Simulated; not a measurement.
# AlAu (Pm-3m): cost and accuracy of phonon frequencies, part 2 of 3

Wanted: the same phonon run on AlAu (Pm-3m) at several levels of theory.

DFT PBEsol, scalar-relativistic, plane waves, PAW (the session's first sound run).

So far. Step 3 (Relaxing to small forces for the phonons): The forces vanish by symmetry and the pressure is 0.000 GPa, within the tolerances set. The cell now holds 16.00 Å³/atom.

**4. Phonons at this level, cutoff 420 eV, level PBEsol, PAW**

Phonons at the base level, against which the other rungs are read.

Input file input.yaml:

```yaml
crystal:
  lattice:
    - [3.1749734645, 0.0, 0.0]
    - [0.0, 3.1749734645, 0.0]
    - [0.0, 0.0, 3.1749734645]
  atoms:
    - { symbol: Al, position: [0.0, 0.0, 0.0] }
    - { symbol: Au, position: [0.5, 0.5, 0.5] }
kpoints:
  mp_grid: { grid: [12, 12, 12] }
hamiltonian:
  xc: pbesol
scf:
  occupations: { method: methfessel_paxton, width: 0.15 }
output:
  eigenvalues: true
phonons:
  method: dfpt
  qmesh: [2, 2, 2]
  temperatures: { t_max: 1000, t_step: 50 }
  qpath:
    path:
      - [[0.0, 0.0, 0.0], [0.0, 0.5, 0.0], [0.5, 0.5, 0.0], [0.0, 0.0, 0.0], [0.5, 0.5, 0.5], [0.0, 0.5, 0.0]]
      - [[0.5, 0.5, 0.5], [0.5, 0.5, 0.0]]
    npoints: 10
```

Started as:

```
> dft run input.yaml --threads 4 --pin off --max-ram 7168MiB --backend cpu --events-out ev --progress --plain --runs-dir out
```

Numbers of over 12 decimals in the logs are rounded to 6 here.

The program printed:

```text
[...]
Crystal: 2 atoms, lattice volume = 32.005 Å³
Basis set: ecut = 420 eV, 619 PW (Γ), exchange–correlation on 48×48×48 points (8 copies of the dense FFT grid, shifted against one another)
Bands: 15, of which v1, the nominal top of the filled ones, is band 11 counted from 1 (10 counted from 0)
Symmetry: 48 space group operations
k-points: 84 of 1728
[...]
SCF iter   1: F=—  HF=-13532.221310 eV  |F-HF|=—  |Δ(HF+E_count)|=         —  Δρ=4.24e-3  dr2=6.63e-3  ethr=1.77e-3  ⟨swp⟩=4.5  Hψ=5808  notcnv=0
[...]
SCF iter   8: F=-13532.219374 eV  HF=-13532.219374 eV  |F-HF|=3.64e-12  |Δ(HF+E_count)|=  5.20e-10  S|Δr|=    0.00e0  Δρ=1.18e-7  dr2=9.73e-13  ethr=1.00e-12  ⟨swp⟩=4.9  Hψ=6367  notcnv=0
[...]
SCF 1 converged in 8 iterations: F = -13532.219374 eV  dr2 = 9.73e-13
[...]
SCF iter   2: F=-13532.219374 eV  HF=-13532.219374 eV  |F-HF|=1.09e-11  |Δ(HF+E_count)|=   2.97e-8  S|Δr|=    0.00e0  Δρ=1.29e-7  dr2=5.29e-12  ethr=1.00e-12  ⟨swp⟩=5.6  Hψ=4792  notcnv=0
SCF 2 converged in 2 iterations: F = -13532.219374 eV  dr2 = 5.29e-12
phonons: the bands overlap, so this run is a metal and interpolates without the dipole-dipole term. If the crystal is really an insulator or semiconductor, its LO-TO splitting is missing
NSCF: frozen V_eff on 84 k-points
[...]
DFPT response loops at q = (0, 0, 0) (fractional): preconditioner auto → Kerker (q_TF=auto, 2.563 Å⁻¹) (partly filled bands, converged f_vac=0.000); β = 1.00, the filter's whole step (`scf.mixing.beta` (0.50) is not read by the response loops under this deck's `scf.mixing.preconditioner`; to damp them name `kerker` or `kerker_dos`, under which they read `scf.mixing.beta`, and type it under 1.00, their step now; both keys bind the ground state too); Broyden in place of MSR1
[...]
SCF converged after 8 iterations
[...]
Free energy (F): -13532.219374 eV
[...]
Internal energy: -13532.219897 eV  (E = F + TS)
E sigma→0 (E₀):  -13532.219505 eV
Entropy (-TS):   0.000523 eV (0.261 meV/atom)
Fermi energy:    16.054756 eV
[...]
--- Band table (eV; the first three rows and the last of 84) ---
  k-point 0: bands = [... 7 lower, 11.1761, 11.1761, 11.1761, 18.8626, 18.8626, 18.8626, 23.1841, 23.4887]
  k-point 1: bands = [... 7 lower, 11.0993, 11.0993, 11.1843, 17.9925, 19.0479, 19.0479, 23.3531, 23.3627]
  k-point 2: bands = [... 7 lower, 10.9008, 10.9008, 11.2069, 16.4014, 19.5711, 19.5711, 22.9932, 23.5355]
  k-point 83: bands = [... 7 lower, 12.1336, 12.1336, 15.7127, 16.8041, 16.8041, 16.8041, 18.3597, 19.7976]
--- Phonons (Γ-DFPT): 2 representative perturbations + reference (Σ response iterations 7) ---
  ASR residual: 6.350e-5 → 0.000e0 eV/Å²; symmetrization residual: 1.589e-6 eV/Å²
  ASR residual per site (eV/Å²): 3.49e-6 6.35e-5
  Γ frequencies (cm⁻¹): 0.00 0.00 0.00 159.12 159.12 159.12
--- Phonons (arbitrary-q DFPT): 4 irreducible q on the 2×2×2 mesh ---
  q = [0.0000, 0.0000, 0.0000] (star 1, of the zone-centre solve; hermiticity 1.44e-6, symmetrization 1.65e-12): -0.00 0.00 0.00 159.12 159.12 159.12
  q = [0.0000, 0.0000, -0.5000] (star 3, 4 solved perturbations in 1078 linear systems a pass and spin channel, the states on 343 of 1728 k-point pairs; hermiticity 1.01e-13, symmetrization 2.16e-12): 31.76 31.76 84.90 181.47 181.47 280.07
[...]
q = [-0.5000, -0.5000, -0.5000] (star 1, 2 solved perturbations on 196 of 1728 k-point pairs; hermiticity 4.13e-13, symmetrization 3.97e-12): 66.64 66.64 66.64 214.15 214.15 214.15
  sum rule: each row above includes the acoustic sum rule's correction from the zone centre's row sums; it moved no ω² by more than (0.30 cm⁻¹)²
  mesh force constants: q→R imaginary residual 3.75e-17; ASR residual 6.350e-5 → 0.000e0 eV/Å²; symmetrization residual 2.665e-15 eV/Å²
  interpolated dispersion: 62 rows × 6 modes
  density of states and harmonic sums: on the 20×20×20 q-mesh, interpolated from the force constants of a 2×2×2 supercell (no non-analytic term)
  largest difference from the sums on the solved wave vectors: F 2.45e-1 eV, S 3.07e-4 and C_V 6.41e-5 eV/K
  zero-point energy: 0.043867 eV/cell   skipped modes (ω ≤ 0): 222, of them read as no rigid motion or as one in doubt: 219 (7.869e-1 modes/cell left out, lowest -44.50 cm⁻¹)   left out of the sums: 1.31e-1 of the cell's modes: C_V's classical limit lies that fraction below 3 k_B per atom; for a crystal, a wire or a layer, F and S can be off by more, and a phonons.interpolated_qmesh denser along its periods is the remedy for the sampling
```

Elapsed: 41 s, on 4 threads of Arm Neoverse V1, shared host; peak memory 0.69 GiB.

Reading the cycles: dr2 is the Hartree energy of the density residual (eV), the measure of convergence; HF is the Harris–Foulkes estimate of the energy, which meets the free energy F at convergence.

Numbers from this step:

| Property | Result |
| --- | --- |
| sum-rule residual before enforcement | 6.35e-5 eV/Å² |
| lowest frequency on the path | -44.50 cm⁻¹ |
| point group | m-3m |
| highest frequency on the path or at a solved wavevector | 280.1 cm⁻¹ |
| highest optical mode at the zone centre (no LO-TO term) | 159.1 cm⁻¹ |
| lowest optical zone-centre mode | 159.1 cm⁻¹ |
| lowest mode on the q mesh (acoustic modes at Γ apart) | -44.5 cm⁻¹ |

Patterns of degenerate modes are one choice out of their space. The modes at Γ (shares of kinetic energy by element, %):

```
mode  frequency (cm⁻¹)  symmetry  Al %  Au %
   1               0.0  acoustic    12    88
   2               0.0  acoustic    12    88
   3               0.0  acoustic    12    88
   4             159.1       T1u    88    12
   5             159.1       T1u    88    12
   6             159.1       T1u    88    12
```

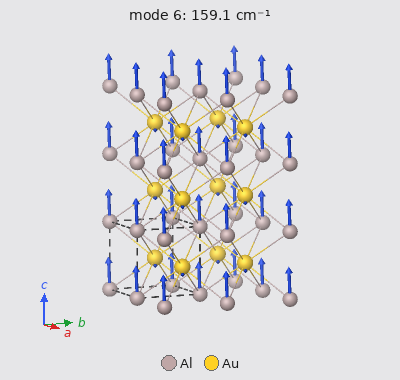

Displacement patterns of mode 6 at Γ; arrows are exaggerated. 2×2×3 cells are drawn. Some periodic images of atoms are drawn too.

Interpolated from a 2×2×2 q mesh, rough between the solved points. The phonon branches at the labelled points (cm⁻¹):

```
    point  branch 1  branch 2  branch 3  branch 4  branch 5  branch 6
        Γ         0         0         0       159       159       159
        X        32        32        85       182       182       280
        M       -44       -44       -38       168       238       238
        Γ         0         0         0       159       159       159
        R        67        67        67       214       214       214
        X        32        32        85       182       182       280
jump to R        67        67        67       214       214       214
        M       -44       -44       -38       168       238       238
```

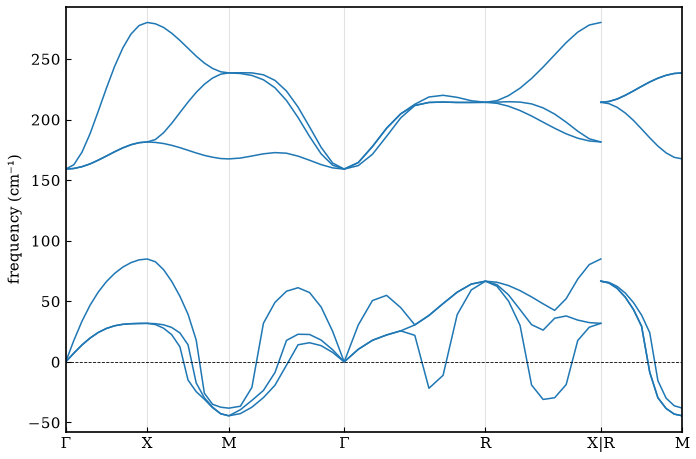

Phonon branches along the path.

Acoustic zeros apart, the lowest mode solved is imaginary, 44.5i cm⁻¹, so the energy falls along it.

**5. Relaxation at the next level, cutoff 420 eV, level LDA, PAW**

LDA is the simplest rung. It overbinds, so a smaller cell is to be expected. The cell is relaxed at this level first, starting from the base cell; the level goes from PBEsol, PAW to LDA, PAW.

This step: DFT LDA, scalar-relativistic, plane waves, PAW.

input.yaml, the sections that differ from step 4:

```yaml
hamiltonian:
  xc: lda
output:
  forces: true
  stress: true
  eigenvalues: true
relax:
  adjacent_minimum: "off"
  f_tol: 0.001
  max_steps: 60
  cell: { stress_tol: 0.01 }
# crystal, kpoints, scf: as in step 4
# phonons: removed
```

The program printed:

```text
[...]
Crystal: 2 atoms, lattice volume = 32.005 Å³
Basis set: ecut = 420 eV, 619 PW (Γ)
Bands: 15, of which v1, the nominal top of the filled ones, is band 11 counted from 1 (10 counted from 0)
Symmetry: 48 space group operations
[...]
k-points: 84 of 1728
[...]
k-point 83: bands = [... 7 lower, 12.4159, 12.4159, 16.0073, 17.0929, 17.0929, 17.0929, 18.7165, 20.2505]
--- Relaxed structure (5 steps of the walk, 5 accepted, 2 SCFs on fresh bases) ---
[...]
cell:  # Å, volume = 31.2400 Å³
    - [3.149467, 0, 0]
    - [0, 3.149467, 0]
    - [0, 0, 3.149467]
  atoms:
    - { symbol: Al, position: [0, 0, 0] }
    - { symbol: Au, position: [0.5, 0.5, 0.5] }
[key lines of the parts left out:]
SCF converged after 4 iterations
Free energy (F): -13378.441122 eV
Fermi energy:    16.390593 eV
P = ⅓ Tr σ = 0.0000 GPa (0.000 kbar)
```

Run time: 5.8 s. Hardware: 4 threads; peak memory 0.34 GiB; 18 s of CPU time.

Relaxation path:

```
step  energy less that of the first step (eV)  largest force component (eV/Å)  pressure (GPa)  volume (Å³)
   1                                   0.0000                          0.0000           -3.16        32.01
   2                                  -0.0040                          0.0000            2.55        30.71
   3                                  -0.0080                          0.0000           -0.16        31.28
   4                                  -0.0080                          0.0000           -0.01        31.24
  5*                                  -0.0078                          0.0000           -0.01        31.24
   6                                  -0.0078                          0.0000            0.00        31.24
  7*                                  -0.0078                          0.0000            0.00        31.24
```

Relaxation steps marked * repeat the geometry before them on a plane-wave basis chosen anew for their cell, so energy and pressure can jump there.

The run keeps the 48 symmetry operations that it works with, so distortions that break them were not tested.

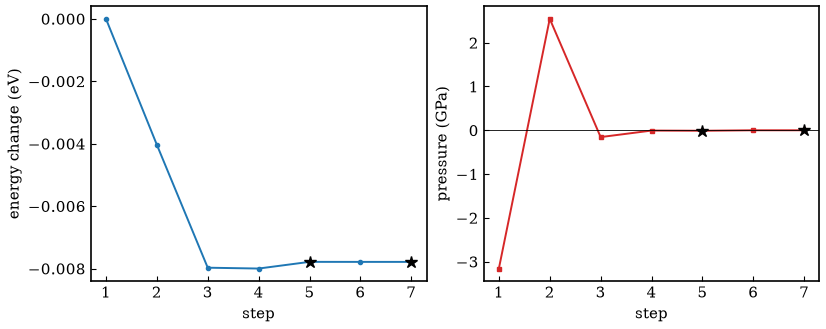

Energy and pressure along the relaxation. Stars mark steps on a basis chosen anew.

```
conventional cell, symmetrised  before  after  change
                         a (Å)   3.175  3.149  -0.8 %
                         b (Å)   3.175  3.149  -0.8 %
                         c (Å)   3.175  3.149  -0.8 %
              volume (Å³/atom)   16.00  15.62  -2.4 %
```

The relaxed structure:

```
Al Au
1.0
     3.14947    0.00000    0.00000
     0.00000    3.14947    0.00000
     0.00000    0.00000    3.14947
Al Au
1 1
Cartesian
  0.0000 0.0000 0.0000
  1.5747 1.5747 1.5747
```

Numbers from this step:

```
pressure        : 1.11e-5 GPa
volume per atom : 15.62 Å³
```

The volume is 15.62 Å³/atom, -2.4 % against the base level.

The cell shrank by 2.4 % in volume.

**6. Phonons at this level, cutoff 420 eV, level LDA, PAW**

Phonons at this level's own cell.

Input file input.yaml:

```yaml
crystal:
  lattice:
    - [3.1494665872, 0.0, 0.0]
    - [0.0, 3.1494665872, 0.0]
    - [0.0, 0.0, 3.1494665872]
  atoms:
    - { symbol: Al, position: [0.0, 0.0, 0.0] }
    - { symbol: Au, position: [0.5, 0.5, 0.5] }
kpoints:
  mp_grid: { grid: [12, 12, 12] }
hamiltonian:
  xc: lda
scf:
  occupations: { method: methfessel_paxton, width: 0.15 }
output:
  eigenvalues: true
phonons:
  method: dfpt
  qmesh: [2, 2, 2]
  temperatures: { t_max: 1000, t_step: 50 }
  qpath:
    path:
      - [[0.0, 0.0, 0.0], [0.0, 0.5, 0.0], [0.5, 0.5, 0.0], [0.0, 0.0, 0.0], [0.5, 0.5, 0.5], [0.0, 0.5, 0.0]]
      - [[0.5, 0.5, 0.5], [0.5, 0.5, 0.0]]
    npoints: 10
```

The program printed:

```text
[...]
Crystal: 2 atoms, lattice volume = 31.240 Å³
Basis set: ecut = 420 eV, 619 PW (Γ), exchange–correlation on 48×48×48 points (8 copies of the dense FFT grid, shifted against one another)
Bands: 15, of which v1, the nominal top of the filled ones, is band 11 counted from 1 (10 counted from 0)
Symmetry: 48 space group operations
k-points: 84 of 1728
[...]
k-point 83: bands = [... 7 lower, 12.4159, 12.4159, 16.0073, 17.0929, 17.0929, 17.0929, 18.7165, 20.2505]
[...]
ASR residual: 1.370e-5 → 0.000e0 eV/Å²; symmetrization residual: 1.389e-6 eV/Å²
  ASR residual per site (eV/Å²): 8.06e-7 1.37e-5
  Γ frequencies (cm⁻¹): 0.00 0.00 0.00 158.85 158.85 158.85
--- Phonons (arbitrary-q DFPT): 4 irreducible q on the 2×2×2 mesh ---
[...]
interpolated dispersion: 62 rows × 6 modes
[...]
[key lines of the parts left out:]
SCF converged after 8 iterations
Free energy (F): -13378.441122 eV
Fermi energy:    16.390594 eV
```

It took 39 s on 4 threads; peak memory 0.68 GiB; 2.4 min of CPU time.

Patterns of degenerate modes are one choice out of their space. The modes at Γ (shares of kinetic energy by element, %):

```
mode  frequency (cm⁻¹)  symmetry  Al %  Au %
   1               0.0  acoustic    12    88
   2               0.0  acoustic    12    88
   3               0.0  acoustic    12    88
   4             158.8       T1u    88    12
   5             158.8       T1u    88    12
   6             158.8       T1u    88    12
```

The highest optical mode at the zone centre (no LO-TO term) is 158.8 cm⁻¹, -0.3 cm⁻¹ against the base run, at a volume -2.4 % from the base. Acoustic zeros apart, the lowest mode solved is imaginary, 46.5i cm⁻¹, so the energy falls along it.

**7. Relaxation at the next level, cutoff 1034.03 eV, level BLYP, NC**

BLYP is a GGA built for molecules and tends to give solids large cells. Norm-conserving potentials are used, which need a higher cutoff. The cell is relaxed at this level first, starting from the base cell; the level goes from PBEsol, PAW to BLYP, NC, with a cutoff of 1034 eV. More than one thing changes, so a shift can't be laid on one alone.

This step: DFT BLYP, scalar-relativistic, plane waves, norm-conserving pseudopotentials.

Input file input.yaml:

```yaml
crystal:
  lattice:
    - [3.1749734645, 0.0, 0.0]
    - [0.0, 3.1749734645, 0.0]
    - [0.0, 0.0, 3.1749734645]
  atoms:
    - { symbol: Al, position: [0.0, 0.0, 0.0] }
    - { symbol: Au, position: [0.5, 0.5, 0.5] }
kpoints:
  mp_grid: { grid: [12, 12, 12] }
hamiltonian:
  xc: blyp
  pseudopotentials: { kind: nc }
scf:
  occupations: { method: methfessel_paxton, width: 0.15 }
output:
  forces: true
  stress: true
  eigenvalues: true
relax:
  adjacent_minimum: "off"
  f_tol: 0.001
  max_steps: 60
  cell: { stress_tol: 0.01 }
```

The program printed:

```text
[...]
Crystal: 2 atoms, lattice volume = 32.005 Å³
Basis set: ecut = 1034.032677 eV, 2469 PW (Γ), exchange–correlation on 72×72×72 points (8 copies of the dense FFT grid, shifted against one another)
Bands: 15, of which v1, the nominal top of the filled ones, is band 11 counted from 1 (10 counted from 0)
Symmetry: 48 space group operations
[...]
k-points: 84 of 1728
[...]
k-point 83: bands = [... 7 lower, 10.6020, 10.6020, 13.4346, 15.5742, 15.5742, 15.5742, 15.9425, 17.7257]
--- Relaxed structure (6 steps of the walk, 6 accepted, 2 SCFs on fresh bases) ---
[...]
cell:  # Å, volume = 36.1112 Å³
    - [3.305324, 0, 0]
    - [0, 3.305324, 0.0]
    - [0, 0.0, 3.305324]
  atoms:
    - { symbol: Al, position: [0, 0, 0] }
    - { symbol: Au, position: [0.5, 0.5, 0.5] }
[key lines of the parts left out:]
SCF converged after 5 iterations
Free energy (F): -4188.983262 eV
Fermi energy:    14.196592 eV
P = ⅓ Tr σ = 0.0003 GPa (0.003 kbar)
```

The job ended after 24 s (4 threads; peak memory 0.42 GiB; 91 s of CPU time).

The steps of the relaxation:

```
step  energy less that of the first step (eV)  largest force component (eV/Å)  pressure (GPa)  volume (Å³)
   1                                   0.0000                          0.0000           12.48        32.01
   2                                  -0.1336                          0.0000           -1.82        36.91
   3                                  -0.1387                          0.0000           -0.42        36.21
   4                                  -0.1390                          0.0000           -0.01        36.01
  5*                                  -0.1416                          0.0000            0.20        36.01
   6                                  -0.1417                          0.0000            0.01        36.11
   7                                  -0.1417                          0.0000            0.00        36.11
  8*                                  -0.1417                          0.0000            0.00        36.11
```

Relaxation steps marked * repeat the geometry before them on a plane-wave basis chosen anew for their cell, so energy and pressure can jump there.

The run keeps the 48 symmetry operations that it works with, so distortions that break them were not tested.

```
conventional cell, symmetrised  before  after   change
                         a (Å)   3.175  3.305   +4.1 %
                         b (Å)   3.175  3.305   +4.1 %
                         c (Å)   3.175  3.305   +4.1 %
              volume (Å³/atom)   16.00  18.06  +12.8 %
```

The relaxed structure:

```xyz
2
Lattice="3.3053 0.0000 0.0000 0.0000 3.3053 0.0000 0.0000 0.0000 3.3053" Properties=species:S:1:pos:R:3 pbc="T T T"
Al    0.0000    0.0000    0.0000
Au    1.6527    1.6527    1.6527
```

This step gave:

| Quantity | Value |
| --- | --- |
| pressure | 3.33e-4 GPa |
| volume per atom | 18.06 Å³ |

The volume is 18.06 Å³/atom, +12.8 % against the base level.

The cell grew by 12.8 % in volume.

(Part 2 of 3 ends here.)

[Logs are printed without paths, hosts, clocks, repeated set-up lines and the standing remarks that a program may print on its own settings, such as how far it seeks lower states.]

[Hosts, paths, dates, database ids (printed as entryN), source tags and the programs' standing remarks are cut or masked in the printed files.]
